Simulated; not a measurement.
# Phonon calculation of MoS₂ (part 1 of 2)

System: MoS₂ (R3m, 3 atoms in the cell).
Method: DFT, r2SCAN, PAW with the program's default frozen-core files, scalar-relativistic; harmonic phonons by finite displacements, no spin polarisation.

The structure derives from an entry of the Crystallography Open Database. It belongs to a series of runs on one base structure; here: volume scaled by 0.980, PAW files.

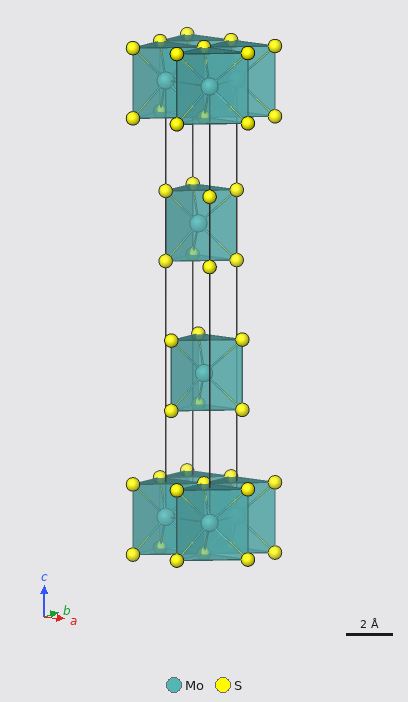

The input geometry (polyhedral view of the cell 3 times as large as that of the calculation, set on its symmetry axes, seen slightly off an axis; polyhedra are completed across the faces of the cell).

## Input
```yaml
crystal:
  lattice:
    - [1.58187022515, 0.91329320031, 6.45368929354]
    - [-1.58187022515, 0.91329320031, 6.45368929354]
    - [0.0, -1.82658640062, 6.45368929354]
  atoms:
    - { symbol: Mo, position: [0.000104857971, 0.000104857971, 0.000104857971] }
    - { symbol: S, position: [0.252945419682, 0.252945419682, 0.252945419682] }
    - { symbol: S, position: [0.413949722348, 0.413949722348, 0.413949722348] }
kpoints:
  mp_grid: { grid: [8, 8, 8] }
scf:
  occupations: { method: fixed }
hamiltonian:
  xc: r2scan
  pseudopotentials: { kind: paw }
phonons:
  qmesh: [2, 2, 2]
  qpath:
    path:
      - [0.0, 0.0, 0.0]
      - [-0.5, -0.5, -0.5]
      - [-0.5, -0.1800176448, -0.8199823552]
      - [-0.1800176448, 0.1800176448, -0.5]
      - [0.0, 0.0, -0.5]
      - [0.0, 0.0, 0.0]
      - [0.0, 0.3400088224, -0.3400088224]
      - [-0.3400088224, 0.0, -0.6599911776]
      - [-0.5, 0.0, -0.5]
    npoints: 6
  temperatures: { t_min: 0, t_max: 1000, t_step: 100 }
```

Machine: 2 threads of Arm Neoverse V2, 24 GiB of memory available, shared host.

Run as:
```bash
dft run input.yaml --threads 2 --pin off --max-ram 6144MiB --backend cpu --events-out ev --progress --plain --runs-dir out
```

## Output
```
Warning: phonons: the dynamical matrix that this run interpolates holds no multipole term above the dipole-dipole one, and a site of this crystal is no centre of inversion, so its interpolated transverse optical and acoustic branches and sound speeds can stay off near Gamma, and the density of states and the thermodynamics with them. What a run solves at a wave vector of phonons.qpoints, Gamma apart, where the deck admits one, is free of this, and under fd what a larger phonons.supercell samples
Engine: dft, aarch64-unknown-linux-gnu
Pseudopotentials: kind: paw
Pseudopotential: Mo, paw, valence charge 14, recommended cutoff 500 eV (meta_gga), Mo.paw
Pseudopotential: S, paw, valence charge 6, recommended cutoff 500 eV (meta_gga), S.paw
Functional definition: r2SCAN
  parameter k0 = 0.174
  parameter k1 = 0.065
  parameter a1 = 4.9479
  exchange = r2scan_x(k0 = k0, k1 = k1, a1 = a1)
  correlation = r2scan_c
Crystal: 6 atoms, lattice volume = 111.885 Å³
Basis set: ecut = 500 eV, 2863 PW (Γ), FFT grids on a1, a2, −a2+a3, exchange–correlation on 250×120×200 points (125 copies of the dense FFT grid, shifted against one another)
Bands: 32, of which v1, the nominal top of the filled ones, is band 26 counted from 1 (25 counted from 0)
Symmetry: 4 space group operations
k-points: 86 of 256 (time reversal used)
Non-local potential: Mo, projectors of the file, l = 0: 3, l = 1: 2, l = 2: 2, l = 3: 1
Non-local potential: S, projectors of the file, l = 0: 2, l = 1: 2, l = 2: 2
PAW form: soft (Blöchl's): semilocal exchange-correlation on the pseudo side does not see the compensation charge
PAW frozen core: Mo, regenerated for the run's functional (the file was generated under x = pbe(κ = 0.804, μ = 0.2195149727645171), c = pbe(β = 0.06672455060314922))
PAW frozen core: S, regenerated for the run's functional (the file was generated under x = pbe(κ = 0.804, μ = 0.2195149727645171), c = pbe(β = 0.06672455060314922))
PAW one-centre angular grid: Mo, 590 points (default); XC on 160 Gauss nodes
PAW one-centre angular grid: S, 302 points (default); XC on 160 Gauss nodes
Initial density: handed on by an earlier stage of this run
Initial wavefunctions: those handed on with the density
Functional: x = r2scan, c = r2scan; τ floored in thin density (d = 2e-4 eV/Å³)
SCF iter   1: F=—  HF=-13564.310632 eV  |F-HF|=—  |Δ(HF+E_count)|=         —  Δρ=9.07e-8  dr2=2.02e-11  dr2_τ=1.92e-13  ethr=1.20e-12  ⟨swp⟩=3.0  Hψ=8122  notcnv=0
preconditioner: auto → Resta (q_TF=auto, 2.401 Å⁻¹)  ε∞=7.6  [insulator: Δε(μ)=1.363 eV  Ē_g=8.169 eV  n_scr=30 (ndim 8)  ℏωp=21.1 eV  f_vac=0.036  ε∞_Penn≈7.6]
SCF iter   2: F=-13564.310632 eV  HF=-13564.310632 eV  |F-HF|=9.09e-12  |Δ(HF+E_count)|=  1.82e-12  Δρ=4.47e-8  dr2=1.62e-12  dr2_τ=8.33e-13  ethr=1.00e-12  ⟨swp⟩=4.1  Hψ=8412  notcnv=0
SCF 1 converged in 2 iterations: F = -13564.310632 eV  dr2 = 1.62e-12
  greatest PAW one-centre occupation: 0.996 electrons in one spin orbital (limit 2), on the Mo atom at site 3 (counted from 0), in its partial waves of l = 0
iter 1 solved again at ethr=1.00e-12 eV; its pass at ethr=3.10e-3 eV (dr2=1.59e-12 eV) is discarded
SCF iter   1: F=—  HF=-13564.310632 eV  |F-HF|=—  |Δ(HF+E_count)|=         —  Δρ=4.46e-8  dr2=1.61e-12  dr2_τ=8.32e-13  ethr=1.00e-12  ⟨swp⟩=1.2  Hψ=9389  notcnv=0
SCF iter   2: F=-13564.310632 eV  HF=-13564.310632 eV  |F-HF|=3.64e-12  |Δ(HF+E_count)|=  7.28e-12  Δρ=2.45e-8  dr2=6.49e-13  dr2_τ=5.62e-14  ethr=1.00e-12  ⟨swp⟩=3.9  Hψ=8017  notcnv=0
SCF 2 converged in 2 iterations: F = -13564.310632 eV  dr2 = 6.49e-13
Crystal: 3 atoms, lattice volume = 55.942 Å³
Basis set: ecut = 500 eV, 1415 PW (Γ), exchange–correlation on 200×200×200 points (64 copies of the dense FFT grid, shifted against one another)
Bands: 17, of which v1, the nominal top of the filled ones, is band 13 counted from 1 (12 counted from 0)
Symmetry: 6 space group operations
k-points: 150 of 512 (irreducible under 2 space group operations, time reversal used)
Initial density: read from a saved state, or passed on in memory by an earlier SCF of this step, an earlier step, the calling program or the single point that the run made first
Initial wavefunctions: pseudopotential atomic-orbital guess
iter 1 solved again at ethr=3.22e-7 eV; its pass at ethr=3.10e-3 eV (dr2=8.37e-5 eV) is discarded
SCF iter   1: F=—  HF=-6782.155327 eV  |F-HF|=—  |Δ(HF+E_count)|=         —  Δρ=1.01e-6  dr2=6.29e-10  dr2_τ=2.07e-10  ethr=3.22e-7  ⟨swp⟩=3.4  Hψ=19371  notcnv=0  defer=300
eigensolver tolerance schedule: the retry pair's looser diagonalisation over-reported the residual by 133217.26 of it (diagonalisation noise at an unbounded share of the residual, at the tolerance the schedule requests for it); recorded, not acted on — ethr = c·dr2/N_el stays at c = 1.0e-1
preconditioner: auto → none  [insulator: Δε(μ)=1.363 eV  Ē_g=8.580 eV  n_scr=16 (ndim 8)  ℏωp=21.1 eV  f_vac=0.035  ε∞_Penn≈7.0]
SCF iter   2: F=—  HF=-6782.155313 eV  |F-HF|=—  |Δ(HF+E_count)|=   1.38e-5  Δρ=9.26e-7  dr2=2.22e-9  dr2_τ=2.23e-10  ethr=2.42e-12  ⟨swp⟩=4.1  Hψ=7308  notcnv=0  defer=250
SCF iter   3: F=—  HF=-6782.155313 eV  |F-HF|=—  |Δ(HF+E_count)|=  3.38e-10  Δρ=6.13e-7  dr2=2.20e-10  dr2_τ=8.28e-11  ethr=2.42e-12  ⟨swp⟩=2.0  Hψ=3587  notcnv=0  defer=250
SCF iter   4: F=—  HF=-6782.155313 eV  |F-HF|=—  |Δ(HF+E_count)|=  2.73e-11  Δρ=3.41e-7  dr2=1.11e-10  dr2_τ=3.35e-11  ethr=1.00e-12  ⟨swp⟩=2.0  Hψ=2818  notcnv=0  defer=250
SCF iter   5: F=-6782.155313 eV  HF=-6782.155313 eV  |F-HF|=2.82e-11  |Δ(HF+E_count)|=  1.36e-11  Δρ=2.24e-7  dr2=3.96e-11  dr2_τ=9.49e-12  ethr=1.00e-12  ⟨swp⟩=5.6  Hψ=7743  notcnv=0
SCF 3 converged in 5 iterations: F = -6782.155313 eV  dr2 = 3.96e-11
  greatest PAW one-centre occupation: 0.996 electrons in one spin orbital (limit 2), on the Mo atom at site 0 (counted from 0), in its partial waves of l = 0
NSCF: frozen V_eff on 5 k-points
DFPT response loops at Γ: preconditioner auto → Resta (q_TF=auto, 2.401 Å⁻¹)  ε∞=6.6 (no band partly filled); β = 1.00, the filter's whole step (`scf.mixing.beta` (0.50) is not read by the response loops at its default; to damp them type it under 1.00, their step now; it binds the ground state too); Broyden in place of MSR1
── the response to a field inside a basis, on 8×8×8 k-points: an SCF that follows is theirs, and a resumed run solves both again ──
Bands: 14, of which v1, the nominal top of the filled ones, is band 13 counted from 1 (12 counted from 0)
k-points: 60 of 512 (time reversal used)
Initial wavefunctions: pseudopotential atomic-orbital guess (no wavefunctions were taken with the density)
Eigensolver: Dense (60 Hₖ)
SCF iter   1: F=—  HF=-6782.150181 eV  |F-HF|=—  |Δ(HF+E_count)|=         —  Δρ=1.21e-4  dr2=1.41e-6  dr2_τ=2.05e-6  ethr=1.00e-1
preconditioner: auto → none  [insulator: Δε(μ)=1.372 eV  Ē_g=7.626 eV  n_scr=16 (ndim 8)  ℏωp=21.1 eV  f_vac=0.035  ε∞_Penn≈8.6]
SCF iter   2: F=—  HF=-6782.150183 eV  |F-HF|=—  |Δ(HF+E_count)|=   2.46e-6  Δρ=6.17e-5  dr2=5.22e-7  dr2_τ=2.87e-7  ethr=5.41e-9
SCF iter   3: F=—  HF=-6782.150184 eV  |F-HF|=—  |Δ(HF+E_count)|=   8.99e-7  Δρ=5.01e-5  dr2=4.36e-6  dr2_τ=2.39e-7  ethr=2.01e-9  recentre
SCF iter   4: F=-6782.150183 eV  HF=-6782.150183 eV  |F-HF|=2.87e-9  |Δ(HF+E_count)|=   7.72e-7  Δρ=3.16e-6  dr2=3.80e-9  dr2_τ=2.21e-10  ethr=2.01e-9
SCF 1 converged in 4 iterations: F = -6782.150183 eV  dr2 = 3.80e-9
DFPT response loops at Γ: mixed as the last ones told, above
Symmetry: 2 space group operations
iter 1 solved again at ethr=5.50e-8 eV; its pass at ethr=3.10e-3 eV (dr2=2.86e-5 eV) is discarded
SCF iter   1: F=—  HF=-13564.310549 eV  |F-HF|=—  |Δ(HF+E_count)|=         —  Δρ=1.26e-4  dr2=4.35e-5  dr2_τ=2.16e-6  ethr=5.50e-8  ⟨swp⟩=3.0  Hψ=13104  notcnv=0  defer=339
preconditioner: auto → Resta (q_TF=auto, 2.401 Å⁻¹)  ε∞=7.6  [insulator: Δε(μ)=1.363 eV  Ē_g=8.172 eV  n_scr=30 (ndim 8)  ℏωp=21.1 eV  f_vac=0.036  ε∞_Penn≈7.6]
SCF iter   2: F=—  HF=-13564.310543 eV  |F-HF|=—  |Δ(HF+E_count)|=   5.89e-6  Δρ=6.07e-5  dr2=6.69e-6  dr2_τ=2.55e-7  ethr=5.50e-8  ⟨swp⟩=2.0  Hψ=3714  notcnv=0  defer=254
SCF iter   3: F=—  HF=-13564.310542 eV  |F-HF|=—  |Δ(HF+E_count)|=   1.17e-6  Δρ=1.77e-5  dr2=2.46e-7  dr2_τ=1.06e-8  ethr=1.29e-8  ⟨swp⟩=2.0  Hψ=3930  notcnv=0  defer=133
SCF iter   4: F=—  HF=-13564.310542 eV  |F-HF|=—  |Δ(HF+E_count)|=   3.52e-7  Δρ=3.85e-6  dr2=3.22e-8  dr2_τ=2.93e-9  ethr=4.73e-10  ⟨swp⟩=2.0  Hψ=4223  notcnv=0  defer=133
SCF iter   5: F=—  HF=-13564.310542 eV  |F-HF|=—  |Δ(HF+E_count)|=   7.52e-9  Δρ=4.78e-6  dr2=6.24e-8  dr2_τ=5.75e-9  ethr=6.19e-11  ⟨swp⟩=2.9  Hψ=5397  notcnv=0  defer=133
SCF iter   6: F=—  HF=-13564.310542 eV  |F-HF|=—  |Δ(HF+E_count)|=   5.93e-9  Δρ=8.67e-7  dr2=1.31e-9  dr2_τ=8.27e-11  ethr=6.19e-11  ⟨swp⟩=2.0  Hψ=3578  notcnv=0  defer=133
SCF iter   7: F=—  HF=-13564.310542 eV  |F-HF|=—  |Δ(HF+E_count)|=  5.71e-10  Δρ=5.09e-7  dr2=6.48e-10  dr2_τ=7.17e-11  ethr=2.51e-12  ⟨swp⟩=2.0  Hψ=3853  notcnv=0  defer=133
SCF iter   8: F=—  HF=-13564.310542 eV  |F-HF|=—  |Δ(HF+E_count)|=  3.09e-11  Δρ=1.81e-7  dr2=5.33e-11  dr2_τ=3.61e-12  ethr=1.25e-12  ⟨swp⟩=2.0  Hψ=3630  notcnv=0  defer=133
SCF iter   9: F=-13564.310542 eV  HF=-13564.310542 eV  |F-HF|=0.00e0  |Δ(HF+E_count)|=  1.64e-11  Δρ=4.59e-8  dr2=4.66e-12  dr2_τ=1.89e-13  ethr=1.00e-12  ⟨swp⟩=5.2  Hψ=13132  notcnv=0
SCF 2 converged in 9 iterations: F = -13564.310542 eV  dr2 = 4.66e-12
iter 1 solved again at ethr=3.30e-12 eV; its pass at ethr=3.10e-3 eV (dr2=1.72e-9 eV) is discarded
SCF iter   1: F=—  HF=-13564.310543 eV  |F-HF|=—  |Δ(HF+E_count)|=         —  Δρ=1.78e-6  dr2=2.45e-9  dr2_τ=4.30e-8  ethr=3.30e-12  ⟨swp⟩=3.4  Hψ=13281  notcnv=0  defer=133
SCF iter   2: F=—  HF=-13564.310543 eV  |F-HF|=—  |Δ(HF+E_count)|=   2.20e-8  Δρ=1.34e-6  dr2=2.67e-9  dr2_τ=4.44e-10  ethr=3.30e-12  ⟨swp⟩=2.9  Hψ=5037  notcnv=0  defer=133
SCF iter   3: F=—  HF=-13564.310543 eV  |F-HF|=—  |Δ(HF+E_count)|=  1.46e-10  Δρ=8.69e-7  dr2=3.48e-10  dr2_τ=7.14e-11  ethr=3.30e-12  ⟨swp⟩=2.0  Hψ=3123  notcnv=0  defer=133
SCF iter   4: F=—  HF=-13564.310543 eV  |F-HF|=—  |Δ(HF+E_count)|=  2.16e-10  Δρ=3.00e-7  dr2=1.18e-10  dr2_τ=2.21e-11  ethr=1.00e-12  ⟨swp⟩=2.3  Hψ=4365  notcnv=0  defer=133
SCF iter   5: F=—  HF=-13564.310543 eV  |F-HF|=—  |Δ(HF+E_count)|=  1.09e-11  Δρ=1.26e-7  dr2=3.05e-11  dr2_τ=3.93e-12  ethr=1.00e-12  ⟨swp⟩=1.6  Hψ=2713  notcnv=0  defer=133
SCF iter   6: F=-13564.310543 eV  HF=-13564.310543 eV  |F-HF|=5.46e-12  |Δ(HF+E_count)|=  3.64e-12  Δρ=4.34e-8  dr2=2.73e-12  dr2_τ=4.67e-14  ethr=1.00e-12  ⟨swp⟩=5.0  Hψ=12463  notcnv=0
SCF 3 converged in 6 iterations: F = -13564.310543 eV  dr2 = 2.73e-12
Symmetry: 1 space group operations
k-points: 132 of 256 (time reversal used)
iter 1 solved again at ethr=2.80e-8 eV; its pass at ethr=3.10e-3 eV (dr2=1.46e-5 eV) is discarded
SCF iter   1: F=—  HF=-13564.310561 eV  |F-HF|=—  |Δ(HF+E_count)|=         —  Δρ=1.11e-4  dr2=2.26e-5  dr2_τ=1.23e-6  ethr=2.80e-8  ⟨swp⟩=3.3  Hψ=20556  notcnv=0  defer=527
preconditioner: auto → Resta (q_TF=auto, 2.401 Å⁻¹)  ε∞=7.6  [insulator: Δε(μ)=1.362 eV  Ē_g=8.172 eV  n_scr=30 (ndim 8)  ℏωp=21.1 eV  f_vac=0.036  ε∞_Penn≈7.6]
SCF iter   2: F=—  HF=-13564.310558 eV  |F-HF|=—  |Δ(HF+E_count)|=   3.11e-6  Δρ=5.92e-5  dr2=5.35e-6  dr2_τ=1.69e-7  ethr=2.80e-8  ⟨swp⟩=2.0  Hψ=5839  notcnv=0  defer=414
SCF iter   3: F=—  HF=-13564.310556 eV  |F-HF|=—  |Δ(HF+E_count)|=   1.64e-6  Δρ=1.65e-5  dr2=5.01e-7  dr2_τ=4.50e-8  ethr=1.03e-8  ⟨swp⟩=2.0  Hψ=6123  notcnv=0  defer=197
SCF iter   4: F=—  HF=-13564.310556 eV  |F-HF|=—  |Δ(HF+E_count)|=   1.78e-7  Δρ=1.09e-5  dr2=2.96e-7  dr2_τ=2.89e-8  ethr=9.63e-10  ⟨swp⟩=2.1  Hψ=5724  notcnv=0  defer=195
SCF iter   5: F=—  HF=-13564.310556 eV  |F-HF|=—  |Δ(HF+E_count)|=   1.73e-8  Δρ=3.90e-6  dr2=3.44e-8  dr2_τ=3.75e-10  ethr=5.69e-10  ⟨swp⟩=1.2  Hψ=4052  notcnv=0  defer=195
SCF iter   6: F=—  HF=-13564.310556 eV  |F-HF|=—  |Δ(HF+E_count)|=  1.89e-10  Δρ=1.06e-6  dr2=2.40e-9  dr2_τ=6.44e-11  ethr=6.61e-11  ⟨swp⟩=2.4  Hψ=5196  notcnv=0  defer=195
SCF iter   7: F=—  HF=-13564.310556 eV  |F-HF|=—  |Δ(HF+E_count)|=  2.31e-10  Δρ=4.76e-7  dr2=5.41e-10  dr2_τ=5.51e-11  ethr=4.61e-12  ⟨swp⟩=2.0  Hψ=5761  notcnv=0  defer=195
SCF iter   8: F=—  HF=-13564.310556 eV  |F-HF|=—  |Δ(HF+E_count)|=  2.91e-11  Δρ=1.01e-7  dr2=2.31e-11  dr2_τ=1.56e-12  ethr=1.04e-12  ⟨swp⟩=2.0  Hψ=5667  notcnv=0  defer=195
SCF iter   9: F=-13564.310556 eV  HF=-13564.310556 eV  |F-HF|=1.82e-12  |Δ(HF+E_count)|=  1.27e-11  Δρ=2.75e-8  dr2=1.82e-12  dr2_τ=7.87e-14  ethr=1.00e-12  ⟨swp⟩=6.1  Hψ=19278  notcnv=0
SCF 4 converged in 9 iterations: F = -13564.310556 eV  dr2 = 1.82e-12
iter 1 solved again at ethr=2.93e-12 eV; its pass at ethr=3.10e-3 eV (dr2=1.52e-9 eV) is discarded
```

The r2SCAN phonon run behind this took 20 min (wall time) on 2 threads of Arm Neoverse V2. The machine was shared, and the program was a development build.
